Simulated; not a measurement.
**C2H8ClInO: a spread of methods and bases**

Aim: run C2H8ClInO under a spread of inputs, and see what each costs and gives.

Program: an electronic-structure code, Gaussian basis. Level of theory: the settings change from run to run. These are calculated values, not measurements.

## Step 1: The molecule

An earlier PBE0-D4 in a triple-zeta def2 set relaxation fixed the geometry. In takes a core potential in def2 sets; no spin-orbit term is included.

SMILES `[CH3][In-]([CH3])([OH2+])[Cl]`, 13 atoms, charge 0, spin multiplicity 1.

Atoms are counted from 1 here; the program's logs count them from 0.

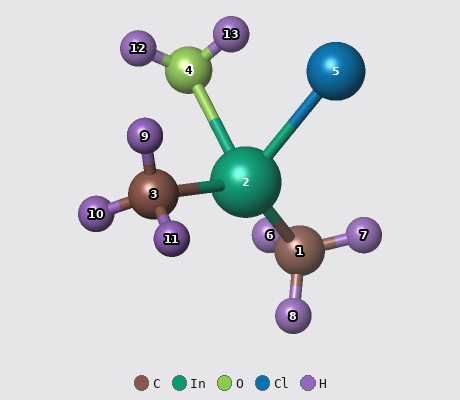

The structure; carbon brown, indium teal, oxygen green, chlorine blue, hydrogen purple; atoms are numbered from 1 in the order of the file.

Coordinates:

```mol
C2H8ClInO
  3D, bonds by distance, orders not assigned

 13 12  0  0  0  0  0  0  0  0999 V2000
   -2.0326    0.5211   -0.8031 C   0  0
   -0.0000   -0.0168   -0.4338 In  0  0
    1.1815   -1.7590   -0.0464 C   0  0
    0.4162    1.1750    1.6250 O   0  0
    1.4623    1.7798   -1.1886 Cl  0  0
   -2.4942    0.8252    0.1377 H   0  0
   -2.0561    1.3612   -1.4968 H   0  0
   -2.5991   -0.3113   -1.2209 H   0  0
    2.2001   -1.4546    0.1953 H   0  0
    0.7674   -2.3408    0.7785 H   0  0
    1.2128   -2.3952   -0.9321 H   0  0
    1.0090    0.7478    2.2511 H   0  0
    0.9531    1.8329    1.1490 H   0  0
  1  2  8  0
  2  3  8  0
  2  4  8  0
  2  5  8  0
  1  6  8  0
  1  7  8  0
  1  8  8  0
  3  9  8  0
  3 10  8  0
  3 11  8  0
  4 12  8  0
  4 13  8  0
M  END
```

## Step 2: HSE06/def2-SVP

Options: coordinates scaled by 0.92, D3(BJ) dispersion.

in.yaml

```yaml
crystal:
  periodic: [false, false, false]
  atoms:
    - {symbol: C, position_ang: [-1.869971, 0.479428, -0.738855]}
    - {symbol: In, position_ang: [-0.000029, -0.015478, -0.399082]}
    - {symbol: C, position_ang: [1.087014, -1.618244, -0.042725]}
    - {symbol: O, position_ang: [0.382872, 1.080981, 1.495031]}
    - {symbol: Cl, position_ang: [1.345333, 1.637383, -1.093491]}
    - {symbol: H, position_ang: [-2.294637, 0.759189, 0.126672]}
    - {symbol: H, position_ang: [-1.891645, 1.252274, -1.377049]}
    - {symbol: H, position_ang: [-2.391190, -0.286416, -1.123218]}
    - {symbol: H, position_ang: [2.024120, -1.338211, 0.179642]}
    - {symbol: H, position_ang: [0.706051, -2.153577, 0.716233]}
    - {symbol: H, position_ang: [1.115807, -2.203545, -0.857547]}
    - {symbol: H, position_ang: [0.928284, 0.687957, 2.070968]}
    - {symbol: H, position_ang: [0.876850, 1.686244, 1.057038]}
basis:
  gaussian: {orbitals: def2-SVP}
hamiltonian: {xc: {name: HSE06}, dispersion: d3bj}
output: {forces: true}
```

Command:

```console
> dft run in.yaml --threads 4 --pin off --events-out ev --progress --plain --max-ram 11315MiB
```

Output:

```text
Functional definition: HSE06
  name "HSE06"
  cite "Heyd, Scuseria & Ernzerhof, J. Chem. Phys. 118, 8207 (2003) doi:10.1063/1.1564060"
  cite "Krukau, Vydrov, Izmaylov & Scuseria, J. Chem. Phys. 125, 224106 (2006) doi:10.1063/1.2404663"
  cite "Heyd & Scuseria, J. Chem. Phys. 120, 7274 (2004) doi:10.1063/1.1668634"
  cite "Ernzerhof & Perdew, J. Chem. Phys. 109, 3313 (1998) doi:10.1063/1.476928"
  cite "Perdew, Burke & Ernzerhof, Phys. Rev. Lett. 77, 3865 (1996) doi:10.1103/PhysRevLett.77.3865"
  parent pbe
  parameter a = 0.25
  parameter omega = 0.11/bohr
  # The whole range is PBE's own exchange, as in plane waves. The composition of these papers is wPBEh.
  exchange = pbe_x - a*pbe_x_sr(omega) + a*exact_x_sr(omega)
  correlation = pbe_c
1323 factors; integrals over basis functions are off by at most 1.2e-3 eV
108 factors; integrals over basis functions are off by at most 2.7e-7 eV
mean field evaluation 1: about -21915.4646 eV, gradient 8.3e1 eV
mean field evaluation 2: about -21909.6782 eV, gradient 9.4e1 eV
mean field evaluation 4: about -21930.4961 eV, gradient 3.9e0 eV
mean field evaluation 8: about -21930.7683 eV, gradient 2.9e-1 eV
mean field evaluation 16: about -21930.7685 eV, gradient 6.2e-5 eV
mean field -21930.76852657 eV, -805.9408781428 hartree, gradient 1.4e-5 eV, S^2 0.000000; 0 other end points of the search recorded, 0 dependent functions left out
the calculation of the forces begins
reference -21930.76857762 eV, -805.9408800185 hartree; 33, 33 occupied and 93, 93 virtual orbitals, 1323 factors
Total energy: -21930.99350519 eV, -805.9491459545 hartree
Atom 0 at    -1.869971     0.479428    -0.738855 Å, force     0.881958    -0.466956     0.055490 eV/Å
Atom 1 at    -0.000029    -0.015478    -0.399082 Å, force    -0.852817    -1.119200    -0.054862 eV/Å
Atom 2 at     1.087014    -1.618244    -0.042725 Å, force    -0.669663     0.822599    -0.079211 eV/Å
Atom 3 at     0.382872     1.080981     1.495031 Å, force    -5.903984    -0.528095     0.228381 eV/Å
Atom 4 at     1.345333     1.637383    -1.093491 Å, force     2.204286     2.593956    -1.465523 eV/Å
Atom 5 at    -2.294637     0.759189     0.126672 Å, force    -1.877837     1.212562     3.666739 eV/Å
Atom 6 at    -1.891645     1.252274    -1.377049 Å, force    -0.196567     3.333959    -2.749997 eV/Å
Atom 7 at    -2.391190    -0.286416    -1.123218 Å, force    -2.348325    -3.204406    -1.653101 eV/Å
Atom 8 at     2.024120    -1.338211     0.179642 Å, force     4.068396     1.105622     0.951158 eV/Å
Atom 9 at     0.706051    -2.153577     0.716233 Å, force    -1.563386    -2.370672     3.224830 eV/Å
Atom 10 at     1.115807    -2.203545    -0.857547 Å, force     0.178170    -2.562532    -3.444817 eV/Å
Atom 11 at     0.928284     0.687957     2.070968 Å, force     3.295697    -2.546743     3.764290 eV/Å
Atom 12 at     0.876850     1.686244     1.057038 Å, force     2.784072     3.729906    -2.443378 eV/Å
Dipole moment:    -0.047340    -0.319163     0.599695 e Å
```

Wall time 2.6 s (4 threads of Arm Neoverse V2, shared host); peak memory 0.32 GiB.

Largest force 5.932 eV/Å, dipole 3.27 D.

## Step 3: RPA/def2-TZVPD

This run has atoms shaken by 0.03 Å, correlated electrons set to outside_noble_gas.

in.yaml

```yaml
crystal:
  periodic: [false, false, false]
  atoms:
    - {symbol: C, position_ang: [-2.063213, 0.554580, -0.779446]}
    - {symbol: In, position_ang: [-0.005995, -0.013812, -0.435737]}
    - {symbol: C, position_ang: [1.177512, -1.803671, -0.008278]}
    - {symbol: O, position_ang: [0.404839, 1.206165, 1.625486]}
    - {symbol: Cl, position_ang: [1.474378, 1.741648, -1.102606]}
    - {symbol: H, position_ang: [-2.518653, 0.760949, 0.168249]}
    - {symbol: H, position_ang: [-2.049078, 1.346586, -1.471255]}
    - {symbol: H, position_ang: [-2.606849, -0.312401, -1.243292]}
    - {symbol: H, position_ang: [2.191695, -1.442366, 0.206743]}
    - {symbol: H, position_ang: [0.783629, -2.314707, 0.800604]}
    - {symbol: H, position_ang: [1.188196, -2.388789, -0.960141]}
    - {symbol: H, position_ang: [1.015272, 0.725777, 2.256839]}
    - {symbol: H, position_ang: [0.988320, 1.804440, 1.132561]}
basis:
  gaussian: {orbitals: def2-TZVPD}
hamiltonian: {xc: {name: HF}}
correlation: {method: rpa, electrons: outside_noble_gas}
```

Launched as before.

Output:

```text
Functional definition: HF
  name "HF"
  cite "Fock, Z. Phys. 61, 126 (1930) doi:10.1007/BF01340294"
  parent pbe
  exchange = exact_x
  correlation = 0
2099 factors; integrals over basis functions are off by at most 8.5e-4 eV
mean field evaluation 1: about -21875.9004 eV, gradient 4.6e1 eV
mean field evaluation 2: about -21875.9309 eV, gradient 4.6e1 eV
mean field evaluation 4: about -21880.6423 eV, gradient 4.0e0 eV
mean field evaluation 8: about -21880.6990 eV, gradient 2.9e-1 eV
mean field -21880.69941200 eV, -804.1008721204 hartree, gradient 1.7e-6 eV, S^2 0.000000; 0 other end points of the search recorded, 0 dependent functions left out
17 core orbitals not correlated, not the lowest: weight in the atoms' cores, before any rotation towards them, 0.506 or more for the frozen orbitals, at most 0.474 for the correlated occupied ones
reference -21880.69941200 eV, -804.1008721204 hartree; 16, 16 occupied and 255, 255 virtual orbitals, 2099 factors
Total energy: -21909.10730969 eV, -805.1448431050 hartree
```

It took 10 s on 4 threads of Arm Neoverse V2, shared host; peak memory 1.1 GiB.

## Step 4: wB97X-V/def2-mTZVP

This run has charge +1, multiplicity 2.

in.yaml

```yaml
crystal:
  periodic: [false, false, false]
  atoms:
    - {symbol: C, position_ang: [-2.032577, 0.521117, -0.803103]}
    - {symbol: In, position_ang: [-0.000032, -0.016824, -0.433785]}
    - {symbol: C, position_ang: [1.181537, -1.758961, -0.046440]}
    - {symbol: O, position_ang: [0.416166, 1.174980, 1.625034]}
    - {symbol: Cl, position_ang: [1.462318, 1.779764, -1.188577]}
    - {symbol: H, position_ang: [-2.494170, 0.825205, 0.137687]}
    - {symbol: H, position_ang: [-2.056136, 1.361168, -1.496792]}
    - {symbol: H, position_ang: [-2.599120, -0.311321, -1.220889]}
    - {symbol: H, position_ang: [2.200130, -1.454577, 0.195263]}
    - {symbol: H, position_ang: [0.767446, -2.340845, 0.778514]}
    - {symbol: H, position_ang: [1.212834, -2.395158, -0.932117]}
    - {symbol: H, position_ang: [1.009005, 0.747779, 2.251052]}
    - {symbol: H, position_ang: [0.953098, 1.832874, 1.148955]}
basis:
  gaussian: {orbitals: def2-mTZVP}
total_charge: 1
magnetization: {spin_polarized: true, initial_magnetization: 1}
hamiltonian: {xc: {name: wB97X-V}}
output: {forces: true}
```

Same command.

Output:

```text
Functional definition: wB97X-V
  name "wB97X-V"
  cite "Mardirossian & Head-Gordon, Phys. Chem. Chem. Phys. 16, 9904 (2014) doi:10.1039/C3CP54374A"
  cite "Becke, J. Chem. Phys. 107, 8554 (1997) doi:10.1063/1.475007"
  cite "Vydrov & Van Voorhis, J. Chem. Phys. 133, 244103 (2010) doi:10.1063/1.3521275"
  parameter omega = 0.3/bohr
  parameter cx = 0.167
  parameter cx1 = 0.603
  parameter cx2 = 1.194
  parameter css0 = 0.556
  parameter css1 = -0.257
  parameter cos0 = 1.219
  parameter cos1 = -1.850
  parameter b = 6.0
  parameter c = 0.01
  exchange = spin_sum(e_x_unif_sr(omega)*poly(b97_u_x, 1 - cx, cx1, cx2)) + cx*exact_x_sr(omega) + exact_x_lr(omega)
  correlation = spin_sum(e_c_pw_same_spin*poly(b97_u_same, css0, css1))
      + integral(e_c_pw_opposite_spin*poly(b97_u_opposite, cos0, cos1)) + vv10(b, c)
1472 factors; integrals over basis functions are off by at most 1.0e-3 eV
429 factors; integrals over basis functions are off by at most 8.7e-6 eV
mean field evaluation 1: about -21927.8915 eV, gradient 5.4e1 eV
mean field evaluation 2: about -21929.4634 eV, gradient 5.1e1 eV
mean field evaluation 4: about -21938.4031 eV, gradient 1.6e0 eV
mean field evaluation 8: about -21938.4549 eV, gradient 3.2e-1 eV
mean field evaluation 16: about -21938.4681 eV, gradient 2.1e-2 eV
mean field evaluation 32: about -21938.4681 eV, gradient 7.8e-5 eV
mean field -21938.46810972 eV, -806.2238326044 hartree, gradient 4.0e-5 eV, S^2 0.776570; 6 other end points of the search recorded, 0 dependent functions left out
the calculation of the forces begins
reference -21938.46810733 eV, -806.2238325167 hartree; 33, 32 occupied and 111, 112 virtual orbitals, 1472 factors
Total energy: -21938.46810733 eV, -806.2238325167 hartree
Atom 0 at    -2.032577     0.521117    -0.803103 Å, force    -2.228155     0.154648    -0.393354 eV/Å
Atom 1 at    -0.000032    -0.016824    -0.433785 Å, force     1.391320     1.735274     0.190507 eV/Å
Atom 2 at     1.181537    -1.758961    -0.046440 Å, force     0.723555    -1.952548     0.232567 eV/Å
Atom 3 at     0.416166     1.174980     1.625034 Å, force    -0.380259    -0.318226    -0.795756 eV/Å
Atom 4 at     1.462318     1.779764    -1.188577 Å, force    -0.553063    -0.678804     0.053549 eV/Å
Atom 5 at    -2.494170     0.825205     0.137687 Å, force     0.455220    -0.104668     0.331447 eV/Å
Atom 6 at    -2.056136     1.361168    -1.496792 Å, force     0.590972     0.029696    -0.109960 eV/Å
Atom 7 at    -2.599120    -0.311321    -1.220889 Å, force     0.304861    -0.222405    -0.005094 eV/Å
Atom 8 at     2.200130    -1.454577     0.195263 Å, force    -0.102778     0.620132    -0.046127 eV/Å
Atom 9 at     0.767446    -2.340845     0.778514 Å, force    -0.318283     0.270570     0.045514 eV/Å
Atom 10 at     1.212834    -2.395158    -0.932117 Å, force    -0.244133     0.235709    -0.216096 eV/Å
Atom 11 at     1.009005     0.747779     2.251052 Å, force     0.212311    -0.042936     0.375365 eV/Å
Atom 12 at     0.953098     1.832874     1.148955 Å, force     0.148432     0.273559     0.337440 eV/Å
Dipole moment:    -0.378347    -0.754222     0.497082 e Å
```

It took 28 s on 4 threads of Arm Neoverse V2, shared host; peak memory 0.86 GiB.

Largest force 2.268 eV/Å, ⟨S²⟩ 0.777.

## Step 5: SVWN5/ANO-RCC-VTZP

Options: atoms shaken by 0.03 Å, relativity set to none, high accuracy.

in.yaml

```yaml
crystal:
  periodic: [false, false, false]
  atoms:
    - {symbol: C, position_ang: [-2.055909, 0.483058, -0.829376]}
    - {symbol: In, position_ang: [-0.017614, -0.020778, -0.488411]}
    - {symbol: C, position_ang: [1.158368, -1.786097, -0.022863]}
    - {symbol: O, position_ang: [0.434560, 1.178461, 1.668563]}
    - {symbol: Cl, position_ang: [1.489231, 1.767019, -1.180844]}
    - {symbol: H, position_ang: [-2.484499, 0.882864, 0.149481]}
    - {symbol: H, position_ang: [-2.062322, 1.338878, -1.465548]}
    - {symbol: H, position_ang: [-2.698431, -0.330854, -1.176711]}
    - {symbol: H, position_ang: [2.200416, -1.376881, 0.154164]}
    - {symbol: H, position_ang: [0.744739, -2.333431, 0.814552]}
    - {symbol: H, position_ang: [1.235496, -2.441424, -0.951122]}
    - {symbol: H, position_ang: [0.992129, 0.767573, 2.241141]}
    - {symbol: H, position_ang: [1.032738, 1.795019, 1.148934]}
basis:
  gaussian: {orbitals: ANO-RCC-VTZP}
hamiltonian: {xc: {name: SVWN5}, pseudopotentials: {relativity: none}}
accuracy: high
```

Launched as before.

Output:

```text
Functional definition: SVWN5
  name "SVWN5"
  cite "Dirac, Proc. Camb. Phil. Soc. 26, 376 (1930) doi:10.1017/S0305004100016108"
  cite "Slater, Phys. Rev. 81, 385 (1951) doi:10.1103/PhysRev.81.385"
  cite "Vosko, Wilk & Nusair, Can. J. Phys. 58, 1200 (1980) doi:10.1139/p80-159"
  exchange = slater_x
  correlation = vwn5_c
5858 factors; integrals over basis functions are off by at most 4.9e-9 eV
mean field evaluation 1: about -168661.7249 eV, gradient 1.1e2 eV
mean field evaluation 2: about -168602.6725 eV, gradient 1.8e2 eV
mean field evaluation 4: about -168686.7854 eV, gradient 2.1e1 eV
mean field evaluation 8: about -168687.7512 eV, gradient 3.6e-1 eV
mean field evaluation 16: about -168687.7514 eV, gradient 8.2e-5 eV
mean field -168687.75144820 eV, -6199.1605250565 hartree, gradient 7.0e-8 eV, S^2 0.000000; 0 other end points of the search recorded, 0 dependent functions left out
reference -168687.75145709 eV, -6199.1605253833 hartree; 47, 47 occupied and 257, 257 virtual orbitals, 5858 factors
WARN: the results are in doubt because the basis set is contracted for relativity, which is off
Total energy: -168687.75145709 eV, -6199.1605253833 hartree
In doubt: the basis set is contracted for relativity, which is off
```

It took 2.2 min on 4 threads of Arm Neoverse V2, shared host; peak memory 3.6 GiB.

## Step 6: B2GP-PLYP/def2-SVP

in.yaml

```yaml
crystal:
  periodic: [false, false, false]
  atoms:
    - {symbol: C, position_ang: [-2.032577, 0.521117, -0.803103]}
    - {symbol: In, position_ang: [-0.000032, -0.016824, -0.433785]}
    - {symbol: C, position_ang: [1.181537, -1.758961, -0.046440]}
    - {symbol: O, position_ang: [0.416166, 1.174980, 1.625034]}
    - {symbol: Cl, position_ang: [1.462318, 1.779764, -1.188577]}
    - {symbol: H, position_ang: [-2.494170, 0.825205, 0.137687]}
    - {symbol: H, position_ang: [-2.056136, 1.361168, -1.496792]}
    - {symbol: H, position_ang: [-2.599120, -0.311321, -1.220889]}
    - {symbol: H, position_ang: [2.200130, -1.454577, 0.195263]}
    - {symbol: H, position_ang: [0.767446, -2.340845, 0.778514]}
    - {symbol: H, position_ang: [1.212834, -2.395158, -0.932117]}
    - {symbol: H, position_ang: [1.009005, 0.747779, 2.251052]}
    - {symbol: H, position_ang: [0.953098, 1.832874, 1.148955]}
basis:
  gaussian: {orbitals: def2-SVP}
hamiltonian: {xc: {name: B2GP-PLYP}}
output: {forces: true}
```

The command is unchanged.

Output:

```text
Functional definition: B2GP-PLYP
  name "B2GP-PLYP"
  cite "Karton, Tarnopolsky, Lamère, Schatz & Martin, J. Phys. Chem. A 112, 12868 (2008) doi:10.1021/jp801805p"
  cite "Becke, Phys. Rev. A 38, 3098 (1988) doi:10.1103/PhysRevA.38.3098"
  cite "Lee, Yang & Parr, Phys. Rev. B 37, 785 (1988) doi:10.1103/PhysRevB.37.785"
  parameter a = 0.65
  parameter c = 0.36
  exchange = (1 - a)*b88_x + a*exact_x
  correlation = (1 - c)*lyp_c + c*(mp2_os + mp2_ss)
1336 factors; integrals over basis functions are off by at most 1.1e-3 eV
mean field evaluation 1: about -21908.0193 eV, gradient 5.2e1 eV
mean field evaluation 2: about -21908.0270 eV, gradient 5.2e1 eV
mean field evaluation 4: about -21914.0994 eV, gradient 3.4e0 eV
mean field evaluation 8: about -21914.1248 eV, gradient 2.5e-1 eV
mean field evaluation 16: about -21914.1249 eV, gradient 9.2e-5 eV
mean field -21914.12493430 eV, -805.3292374082 hartree, gradient 3.0e-6 eV, S^2 0.000000; 0 other end points of the search recorded, 0 dependent functions left out
12 core orbitals not correlated: weight in the atoms' cores, before any rotation towards them, 1.000 or more for the frozen orbitals, at most 0.000 for the correlated occupied ones
reference -21914.12507266 eV, -805.3292424926 hartree; 21, 21 occupied and 93, 93 virtual orbitals, 1336 factors
second order -22.70321709 eV of doubles, -0.00000000 eV of singles
the calculation of the forces begins
Total energy: -21922.29823081 eV, -805.6296005148 hartree
Atom 0 at    -2.032577     0.521117    -0.803103 Å, force    -0.042535    -0.059408    -0.003903 eV/Å
Atom 1 at    -0.000032    -0.016824    -0.433785 Å, force     0.051135     0.114690     0.057566 eV/Å
Atom 2 at     1.181537    -1.758961    -0.046440 Å, force    -0.039324    -0.027716     0.013261 eV/Å
Atom 3 at     0.416166     1.174980     1.625034 Å, force    -0.192013    -0.031104    -0.090637 eV/Å
Atom 4 at     1.462318     1.779764    -1.188577 Å, force     0.117372     0.138455    -0.056339 eV/Å
Atom 5 at    -2.494170     0.825205     0.137687 Å, force    -0.100126     0.063038     0.180565 eV/Å
Atom 6 at    -2.056136     1.361168    -1.496792 Å, force    -0.025382     0.163360    -0.144521 eV/Å
Atom 7 at    -2.599120    -0.311321    -1.220889 Å, force    -0.150000    -0.144602    -0.091702 eV/Å
Atom 8 at     2.200130    -1.454577     0.195263 Å, force     0.216045     0.034568     0.052374 eV/Å
Atom 9 at     0.767446    -2.340845     0.778514 Å, force    -0.057388    -0.142261     0.169258 eV/Å
Atom 10 at     1.212834    -2.395158    -0.932117 Å, force     0.017917    -0.138050    -0.174271 eV/Å
Atom 11 at     1.009005     0.747779     2.251052 Å, force     0.112818     0.014339     0.051621 eV/Å
Atom 12 at     0.953098     1.832874     1.148955 Å, force     0.091483     0.014693     0.036728 eV/Å
Dipole moment:    -0.089462    -0.389858     0.622434 e Å
```

It took 6 s on 4 threads of Arm Neoverse V2, shared host; peak memory 0.49 GiB.

Largest force 0.228 eV/Å, dipole 3.55 D.

## Step 7: B3LYP/def2-SVPD

Set apart from the defaults: a point charge of 2.00 e beside it, relativity set to scalar.

in.yaml: that of step 6 with these lines changed.

```diff
@@ -17,4 +17,4 @@
 basis:
-  gaussian: {orbitals: def2-SVP}
-hamiltonian: {xc: {name: B2GP-PLYP}}
+  gaussian: {orbitals: def2-SVPD, point_charges: [{charge: 2.00, position_ang: [5.064, 0.914, -0.014]}]}
+hamiltonian: {xc: {name: B3LYP}, pseudopotentials: {relativity: scalar}}
 output: {forces: true}
```

Launched as before.

Output:

```text
Functional definition: B3LYP
  name "B3LYP"
  cite "Stephens, Devlin, Chabalowski & Frisch, J. Phys. Chem. 98, 11623 (1994) doi:10.1021/j100096a001"
  cite "Becke, Phys. Rev. A 38, 3098 (1988) doi:10.1103/PhysRevA.38.3098"
  cite "Lee, Yang & Parr, Phys. Rev. B 37, 785 (1988) doi:10.1103/PhysRevB.37.785"
  cite "Vosko, Wilk & Nusair, Can. J. Phys. 58, 1200 (1980) doi:10.1139/p80-159"
  parameter a0 = 0.2
  parameter ax = 0.72
  parameter ac = 0.81
  exchange = (1 - a0 - ax)*slater_x + ax*b88_x + a0*exact_x
  correlation = (1 - ac)*vwn_rpa_c + ac*lyp_c
1928 factors; integrals over basis functions are off by at most 1.2e-3 eV
mean field evaluation 1: about -21968.4949 eV, gradient 8.1e1 eV
mean field evaluation 2: about -21935.1379 eV, gradient 1.2e2 eV
mean field evaluation 4: about -21983.0012 eV, gradient 8.2e0 eV
mean field evaluation 8: about -21983.2974 eV, gradient 1.1e0 eV
mean field evaluation 16: about -21983.3018 eV, gradient 5.1e-4 eV
mean field -21983.30179702 eV, -807.8714402233 hartree, gradient 3.0e-5 eV, S^2 0.000000; 0 other end points of the search recorded, 0 dependent functions left out
the calculation of the forces begins
reference -21983.30218471 eV, -807.8714544709 hartree; 33, 33 occupied and 153, 153 virtual orbitals, 1928 factors
Total energy: -21983.30218471 eV, -807.8714544709 hartree
Relativity: scalar
Atom 0 at    -2.032577     0.521117    -0.803103 Å, force    -0.003567     0.196624    -0.162019 eV/Å
Atom 1 at    -0.000032    -0.016824    -0.433785 Å, force    -1.307671    -1.036790     0.317401 eV/Å
Atom 2 at     1.181537    -1.758961    -0.046440 Å, force    -0.008898     0.108143    -0.138767 eV/Å
Atom 3 at     0.416166     1.174980     1.625034 Å, force     0.214897     0.044111    -0.309365 eV/Å
Atom 4 at     1.462318     1.779764    -1.188577 Å, force     2.314831     0.531714     0.115669 eV/Å
Atom 5 at    -2.494170     0.825205     0.137687 Å, force    -0.042642     0.070947     0.257218 eV/Å
Atom 6 at    -2.056136     1.361168    -1.496792 Å, force    -0.079692     0.201308    -0.172770 eV/Å
Atom 7 at    -2.599120    -0.311321    -1.220889 Å, force    -0.012137    -0.256195    -0.114561 eV/Å
Atom 8 at     2.200130    -1.454577     0.195263 Å, force     0.639902     0.074207     0.209234 eV/Å
Atom 9 at     0.767446    -2.340845     0.778514 Å, force    -0.035925    -0.113644     0.202314 eV/Å
Atom 10 at     1.212834    -2.395158    -0.932117 Å, force     0.042122    -0.162214    -0.209334 eV/Å
Atom 11 at     1.009005     0.747779     2.251052 Å, force    -0.090423    -0.105230     0.421223 eV/Å
Atom 12 at     0.953098     1.832874     1.148955 Å, force    -0.166748     0.249728     0.222915 eV/Å
Dipole moment:    -1.538224    -0.568316     0.467218 e Å
```

Run time: 5.5 s. Hardware: 4 threads of Arm Neoverse V2, shared host; peak memory 0.63 GiB.

Largest force 2.378 eV/Å, dipole 8.19 D.

(Part 1 of 2 ends here.)
